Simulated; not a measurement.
## A series of single points on LiNbO₂

System: LiNbO₂ (P2₁/m, 8 atoms in the cell).
Method: DFT LDA, scalar-relativistic, plane waves, PAW, no spin polarisation.

The 6 runs differ only in the geometry, by a shift of atoms along one path in a fixed cell. The shift s is measured from run 4: Nb3 moves along the Cartesian direction (1.00, 0.00, 0.00), and Nb4, O5, O6, O7 and O8 with it in fixed proportion. The structure derives from an entry of the Crystallography Open Database.

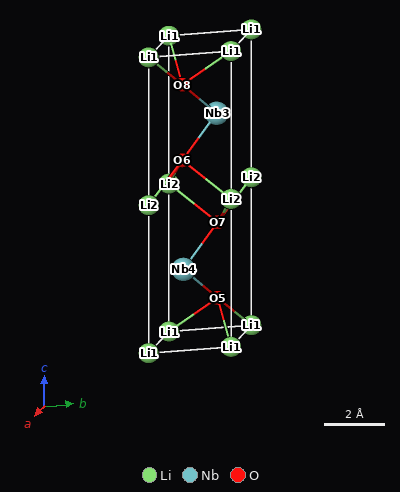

Figure 1. The structure of run 4 (ball-and-stick view of the cell of the calculation, seen slightly off an axis; atoms are numbered from 1 in the order of the input). An atom can appear more than once, as a periodic image.

## Input of run 4
```yaml
crystal:
  lattice:
    - [2.8704455714, 0.0, 0.0]
    - [-1.4352227857, 2.485878785, 0.0]
    - [0.0, 0.0, 10.2260098262]
  atoms:
    - { symbol: Li, position: [0.0, 0.0, 0.0] }
    - { symbol: Li, position: [0.0, 0.0, 0.5] }
    - { symbol: Nb, position: [0.3594616811, 0.6666666667, 0.75] }
    - { symbol: Nb, position: [0.6405383189, 0.3333333333, 0.25] }
    - { symbol: O, position: [0.3091118418, 0.6666666667, 0.1222436714] }
    - { symbol: O, position: [0.6908881582, 0.3333333333, 0.6222436714] }
    - { symbol: O, position: [0.3091118418, 0.6666666667, 0.3777563286] }
    - { symbol: O, position: [0.6908881582, 0.3333333333, 0.8777563286] }
basis:
  ecutwfc: 420
kpoints:
  mp_grid: { grid: [12, 12, 4] }
hamiltonian:
  xc: lda
scf:
  occupations: { method: gaussian, width: 0.05 }
output:
  forces: true
  stress: true
  eigenvalues: true
```

Command:
```bash
dft run input.yaml --threads 2 --pin off --max-ram 5120MiB --backend cpu --events-out ev --progress --plain --runs-dir out
```

Run 2 differs from it as follows:
```diff
-    - { symbol: Nb, position: [0.3594616811, 0.6666666667, 0.75] }
-    - { symbol: Nb, position: [0.6405383189, 0.3333333333, 0.25] }
-    - { symbol: O, position: [0.3091118418, 0.6666666667, 0.1222436714] }
-    - { symbol: O, position: [0.6908881582, 0.3333333333, 0.6222436714] }
-    - { symbol: O, position: [0.3091118418, 0.6666666667, 0.3777563286] }
-    - { symbol: O, position: [0.6908881582, 0.3333333333, 0.8777563286] }
+    - { symbol: Nb, position: [0.2810766379, 0.6666666667, 0.75] }
+    - { symbol: Nb, position: [0.7189233621, 0.3333333333, 0.25] }
+    - { symbol: O, position: [0.3817763164, 0.6666666667, 0.1222436714] }
+    - { symbol: O, position: [0.6182236836, 0.3333333333, 0.6222436714] }
+    - { symbol: O, position: [0.3817763164, 0.6666666667, 0.3777563286] }
+    - { symbol: O, position: [0.6182236836, 0.3333333333, 0.8777563286] }
```

## Results, with one run withheld

```tsv
run	shift s of Nb3 (Å)	free energy per atom, from the lowest run given (meV)	pressure (GPa)	gap on the mesh (eV)	force along the path (eV/Å)
1	−0.3750	26.54	1.71	1.57	1.437
2	−0.2250	?	?	?	?
3	−0.0375	0.00	0.01	1.67	−0.180
4	0.0000	1.26	0.09	1.66	−0.359
5	0.0375	3.37	0.23	1.66	−0.539
6	0.1125	10.11	0.66	1.64	−0.899
```

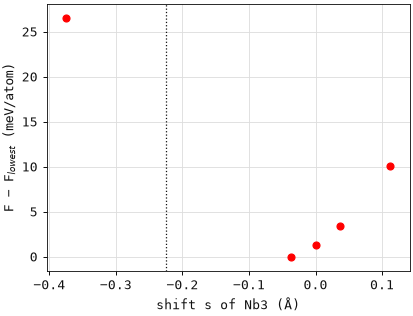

Figure 2. Free energy per atom of the runs given; the dotted line marks run 2.

What should run 2 give?

A cubic polynomial in the coordinate, fitted to the 5 runs given, misses them by under 0.01 meV per atom. With x = s + 0.0525, it reads F = −0.27024 + 13.458 x + 299.65 x² + 0.44005 x³ (meV per atom). At run 2 it gives 6.32 meV per atom, and the run itself gives 6.32. The slope of the fit gives a force −dF/ds of 0.719 eV/Å along the path (summed over the atoms that move), and the printed forces give 0.719 eV/Å. The fit has its minimum at s = −0.0750 Å. The gap on the mesh lies between 1.57 eV (run 1) and 1.67 eV (run 3); run 2 has 1.65 eV. These are gaps of this functional on this mesh, which can miss the band edges; they aren't the measured gap.

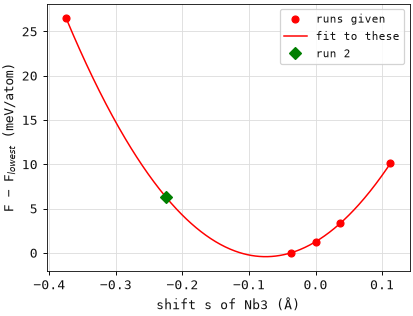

Figure 3. The fit and the withheld run.

## Output, shortened to warnings, some set-up lines, iterations and results (run 2)
```
Basis set: ecut = 420 eV, 1427 PW (Γ)
Symmetry: 4 space group operations
k-points: 222 of 576
Initial density: superposition of atomic densities (neutral atoms: chi_scale 0, normalization atom), corrected by the library's trained network
[...]
SCF iter   1: F=—  HF=-11519.872986 eV  |F-HF|=—  |Δ(HF+E_count)|=         —  Δρ=2.21e-2  dr2=2.87e-1  ethr=1.77e-3  ⟨swp⟩=6.8  Hψ=36100  notcnv=0  defer=2
SCF iter   2: F=—  HF=-11519.808047 eV  |F-HF|=—  |Δ(HF+E_count)|=   6.49e-2  Δρ=8.32e-3  dr2=4.35e-2  ethr=5.12e-4  ⟨swp⟩=2.0  Hψ=10839  notcnv=0  defer=652
SCF iter   3: F=—  HF=-11519.797188 eV  |F-HF|=—  |Δ(HF+E_count)|=   1.09e-2  Δρ=1.71e-3  dr2=1.62e-3  ethr=7.76e-5  ⟨swp⟩=2.0  Hψ=10979  notcnv=0  defer=679
SCF iter   4: F=—  HF=-11519.796879 eV  |F-HF|=—  |Δ(HF+E_count)|=   3.10e-4  Δρ=2.51e-4  dr2=2.88e-5  ethr=2.90e-6  ⟨swp⟩=2.2  Hψ=10176  notcnv=0  defer=679
SCF iter   5: F=—  HF=-11519.796877 eV  |F-HF|=—  |Δ(HF+E_count)|=   1.50e-6  Δρ=3.73e-5  dr2=5.96e-7  ethr=5.13e-8  ⟨swp⟩=2.4  Hψ=11196  notcnv=0  defer=679
SCF iter   6: F=-11519.796877 eV  HF=-11519.796877 eV  |F-HF|=7.84e-10  |Δ(HF+E_count)|=   1.09e-7  Δρ=6.03e-6  dr2=2.07e-8  ethr=1.79e-10  ⟨swp⟩=8.8  Hψ=33287  notcnv=0
SCF 1 converged in 6 iterations: F = -11519.796877 eV  dr2 = 2.07e-8
SCF converged after 6 iterations
Free energy (F): -11519.796877 eV
Harris-Foulkes:  -11519.796877 eV  (|F-HF|=7.84e-10)
Internal energy: -11519.796877 eV  (E = F + TS)
E sigma→0 (E₀):  -11519.796877 eV
Fermi energy:    14.818884 eV
--- Per-component energies (eV) ---
  E_band       = -301.176316
  E_kinetic    = 1546.183516
  E_local      = -3137.953801  (includes V_loc(G=0)·N_el)
  E_nonlocal   = 378.815256
  E_hartree    = 1068.880428
  E_xc         = -666.864880
  E_vxc        = -834.773161  (∫ρ·V_xc dr)
  E_paw        = -6555.460515  (= ΣΔE_a)
  E_vpaw       = -391.222445  (= ΣTr[D̂ρ^β])
  E_aug_tail   = 0.010226  (compensation charges beyond the density's cutoff)
  E_ewald      = -4154.646181
  E_core_change = 1.239075  (= ΣΔE_core)
  E_smearing   = -0.000000  (= −TS)
  E_closure    = -0.000000  (closes the sum)
  Σ components = -11519.796877   (vs F -11519.796877, Δ=0.00e0)
--- Forces (eV/Å), atoms counted from 1 ---
  atom   1  Li     0.00000000     0.00000000     0.00000000
  atom   2  Li     0.00000000     0.00000000     0.00000000
  atom   3  Nb     0.27497425    -0.00762852     0.00000000
  atom   4  Nb    -0.27497425     0.00762852     0.00000000
  atom   5  O     -0.04560825    -0.01057441     0.06039157
  atom   6  O      0.04560825     0.01057441     0.06039157
  atom   7  O     -0.04560825    -0.01057441    -0.06039157
  atom   8  O      0.04560825     0.01057441    -0.06039157
  max |Σ_I F_I| component: 6.94e-18 eV/Å
--- Stress (GPa, compression-positive) ---
        0.343328      -0.799515       0.000000
       -0.799515       0.148250       0.000000
        0.000000       0.000000       0.758958
  P = ⅓ Tr σ = 0.4168 GPa (4.168 kbar)
```

Timing: 6 timed runs behind this (LDA single point; inputs of 8 atoms) took 7.6 to 11 s of wall time each (median 9.9 s), on 2 threads of virtual AMD Turin (Zen 5). The hosts were shared, so the times are rough. The program was a development build.
